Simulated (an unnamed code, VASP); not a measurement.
# Cross-check of Cu63Pt (Copper) between VASP and the unnamed code

One calculation is typed for both programs; each brings its own data sets and cutoff. How far apart do they land? The structure shown is the end of the VASP relaxation below.

Method: plane waves, with VASP 6.6.1 beside it; single point at PBEsol, in the unnamed code.

### Step 1. Set-up

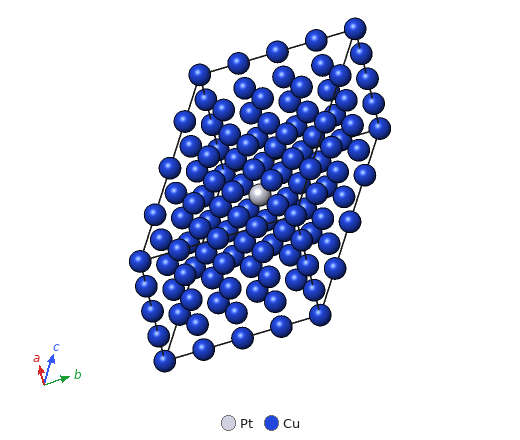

The starting structure, seen from a free direction (platinum light grey, copper blue). Some periodic images of atoms are drawn too.

The cell holds 64 atoms: 1 Pt and 63 Cu. Cell: a = 10.078 Å, b = 10.078 Å, c = 10.078 Å, α = 60.0°, β = 60.0°, γ = 60.0°. It derives from Cu (Copper). Nearest the centre at fractional (0.000, 0.000, 0.000): Pt1 at 0.00 Å, Cu8 at 2.56 Å, Cu20 at 2.56 Å, Cu4 at 2.56 Å, Cu5 at 2.56 Å, Cu14 at 2.56 Å, Cu13 at 2.56 Å, Cu2 at 2.56 Å.

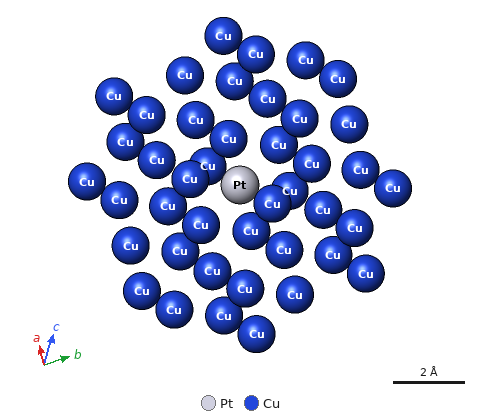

The atoms within 5 Å of the centre.

### Step 2. VASP: relaxation, PBEsol

This run makes the geometry at which the two programs are then compared.

Lines of VASP's logs that name or quote its potential files are left out.

INCAR

```
SYSTEM = Cu63Pt
PREC = Normal
ENCUT = 300
EDIFF = 1E-05
NELM = 120
ISMEAR = 1
SIGMA = 0.2
LREAL = Auto
ALGO = Fast
GGA = PS
LORBIT = 11
LWAVE = .FALSE.
LCHARG = .TRUE.
IBRION = 2
NSW = 50
ISIF = 2
EDIFFG = -0.03
POTIM = 0.4
MAXMIX = 40
ISYM = 2
```

POSCAR

```
Cu63Pt
1.0
    0.0000000000      7.1261611232      7.1261611232
    7.1261611232      0.0000000000      7.1261611232
    7.1261611232      7.1261611232      0.0000000000
Pt Cu
1 63
Direct
    0.0000000000      0.0000000000      0.0000000000
    0.0000000000      0.0000000000      0.2500000000
    0.0000000000      0.0000000000      0.5000000000
    0.0000000000      0.0000000000      0.7500000000
    0.0000000000      0.2500000000      0.0000000000
    0.0000000000      0.2500000000      0.2500000000
    0.0000000000      0.2500000000      0.5000000000
    0.0000000000      0.2500000000      0.7500000000
    0.0000000000      0.5000000000      0.0000000000
    0.0000000000      0.5000000000      0.2500000000
    0.0000000000      0.5000000000      0.5000000000
    0.0000000000      0.5000000000      0.7500000000
    0.0000000000      0.7500000000      0.0000000000
    0.0000000000      0.7500000000      0.2500000000
    0.0000000000      0.7500000000      0.5000000000
    0.0000000000      0.7500000000      0.7500000000
    0.2500000000      0.0000000000      0.0000000000
    0.2500000000      0.0000000000      0.2500000000
    0.2500000000      0.0000000000      0.5000000000
    0.2500000000      0.0000000000      0.7500000000
    0.2500000000      0.2500000000      0.0000000000
    0.2500000000      0.2500000000      0.2500000000
    0.2500000000      0.2500000000      0.5000000000
    0.2500000000      0.2500000000      0.7500000000
    0.2500000000      0.5000000000      0.0000000000
    0.2500000000      0.5000000000      0.2500000000
    0.2500000000      0.5000000000      0.5000000000
    0.2500000000      0.5000000000      0.7500000000
    0.2500000000      0.7500000000      0.0000000000
    0.2500000000      0.7500000000      0.2500000000
    0.2500000000      0.7500000000      0.5000000000
    0.2500000000      0.7500000000      0.7500000000
    0.5000000000      0.0000000000      0.0000000000
    0.5000000000      0.0000000000      0.2500000000
    0.5000000000      0.0000000000      0.5000000000
    0.5000000000      0.0000000000      0.7500000000
    0.5000000000      0.2500000000      0.0000000000
    0.5000000000      0.2500000000      0.2500000000
    0.5000000000      0.2500000000      0.5000000000
    0.5000000000      0.2500000000      0.7500000000
    0.5000000000      0.5000000000      0.0000000000
    0.5000000000      0.5000000000      0.2500000000
    0.5000000000      0.5000000000      0.5000000000
    0.5000000000      0.5000000000      0.7500000000
    0.5000000000      0.7500000000      0.0000000000
    0.5000000000      0.7500000000      0.2500000000
    0.5000000000      0.7500000000      0.5000000000
    0.5000000000      0.7500000000      0.7500000000
    0.7500000000      0.0000000000      0.0000000000
    0.7500000000      0.0000000000      0.2500000000
    0.7500000000      0.0000000000      0.5000000000
    0.7500000000      0.0000000000      0.7500000000
    0.7500000000      0.2500000000      0.0000000000
    0.7500000000      0.2500000000      0.2500000000
    0.7500000000      0.2500000000      0.5000000000
    0.7500000000      0.2500000000      0.7500000000
    0.7500000000      0.5000000000      0.0000000000
    0.7500000000      0.5000000000      0.2500000000
    0.7500000000      0.5000000000      0.5000000000
    0.7500000000      0.5000000000      0.7500000000
    0.7500000000      0.7500000000      0.0000000000
    0.7500000000      0.7500000000      0.2500000000
    0.7500000000      0.7500000000      0.5000000000
    0.7500000000      0.7500000000      0.7500000000
```

KPOINTS

```
Automatic mesh
0
Gamma
4 4 4
0 0 0
```

The projector-augmented-wave data sets are Pt and Cu (PBE family, release 64).

Launch:

```bash
$ export OMP_NUM_THREADS=5
$ mpirun -np 1 vasp_std
```

Numbers of over 12 decimals in the logs are rounded to 6 here.

The program printed:

```text
[banner, memory and clock lines left out]
running    1 mpi-ranks, on    1 nodes
[...]
Offloading initialized ...    1 GPUs detected
[...]
|                                                                             |
|               ----> ADVICE to this user running VASP <----                  |
|                                                                             |
|     You enforced a specific xc type in the INCAR file but a different       |
|     [... a line on the potential file left out ...]
|     I HOPE YOU KNOW WHAT YOU ARE DOING!                                     |
|                                                                             |

 LDA part: xc-table for (Slater+PW92), standard interpolation
 POSCAR, INCAR and KPOINTS ok, starting setup
[...]
entering main loop
       N       E                     dE             d eps       ncg     rms          rms(c)
DAV:   1     0.653406716312E+04    0.65341E+04   -0.18636E+05  6736   0.195E+03
DAV:   2     0.876490745501E+03   -0.56576E+04   -0.54780E+04  6736   0.499E+02
DAV:   3    -0.253092883589E+03   -0.11296E+04   -0.10333E+04  6736   0.247E+02
DAV:   4    -0.345897536579E+03   -0.92805E+02   -0.87489E+02  7394   0.948E+01
[...]
RMM:  16    -0.278742064958E+03    0.88334E-04   -0.36869E-04  6870   0.621E-02    0.300E-02
RMM:  17    -0.278742093613E+03   -0.28656E-04   -0.20696E-04  7715   0.262E-02    0.128E-02
RMM:  18    -0.278742098572E+03   -0.49584E-05   -0.23619E-05  4139   0.124E-02
   1 F= -.27874210E+03 E0= -.27874901E+03  d E =-.278742E+03
[... from here on, the cycles between the ionic steps are left out ...]
   2 F= -.27883288E+03 E0= -.27883997E+03  d E =-.907863E-01
   3 F= -.27886289E+03 E0= -.27887020E+03  d E =-.120796E+00
   4 F= -.27886302E+03 E0= -.27887030E+03  d E =-.120920E+00
   5 F= -.27886662E+03 E0= -.27887405E+03  d E =-.360473E-02
   6 F= -.27886766E+03 E0= -.27887520E+03  d E =-.464535E-02
[...]
reached required accuracy - stopping structural energy minimisation
```

From OUTCAR (step 2):

```text
  Total       -5.3814242     -5.3814242     -5.3814242      0.0000000      0.0000000      0.0000000
  in kB      -11.9127191    -11.9127191    -11.9127191      0.0000000      0.0000000      0.0000000
  external PRESSURE =     -11.9127191 kB  Pullay stress =       0.0000000 kB

 POSITION                                       TOTAL-FORCE (eV/Angst)
 -----------------------------------------------------------------------------------
      0.00000      0.00000      0.00000        -0.000000     -0.000000     -0.000000
      1.80988      1.80988      0.00000         0.001022      0.001022     -0.000000
      3.56308      3.56308      0.00000        -0.000000     -0.000000     -0.000000
      5.31628     12.44244      7.12616        -0.001022     -0.001022     -0.000000
      1.80988      7.12616      8.93604         0.001022     -0.000000      0.001022
      3.56951      8.91038      8.91038        -0.005122      0.000261      0.000261
      5.34195     10.68282      8.91038        -0.000261      0.005122      0.000261
      7.12616      5.31628      1.80988        -0.000000     -0.001022      0.001022
      3.56308      0.00000      3.56308        -0.000000     -0.000000     -0.000000
      5.34195      8.91038     10.68282        -0.000261      0.000261      0.005122
      7.12616      3.56308      3.56308        -0.000000     -0.000000     -0.000000
      8.91038      5.34195      3.56951         0.000261     -0.000261     -0.005122
     12.44244      7.12616      5.31628        -0.001022     -0.000000     -0.001022
      7.12616      1.80988      5.31628        -0.000000      0.001022     -0.001022
[...]
-----------------------------------------------------------------------------------
    total drift:                                0.000000      0.000000      0.000000

  FREE ENERGIE OF THE ION-ELECTRON SYSTEM (eV)
  ---------------------------------------------------
  free  energy   TOTEN  =      -278.8676636778 eV

  energy  without entropy=     -278.8902859702  energy(sigma->0) =     -278.87520444

 reached required accuracy - stopping structural energy minimisation

[... 1 further part left out ...]
```

[end of part 1 of 2]

[Lines on the potential files, build, host, timing and source positions are cut from VASP's logs without a mark.]

[Logs are printed without paths, hosts, clocks, repeated set-up lines and the standing remarks that a program may print on its own settings, such as how far it seeks lower states.]

[Hosts, paths, dates, database ids (printed as entryN), source tags and the programs' standing remarks are cut or masked in the printed files.]
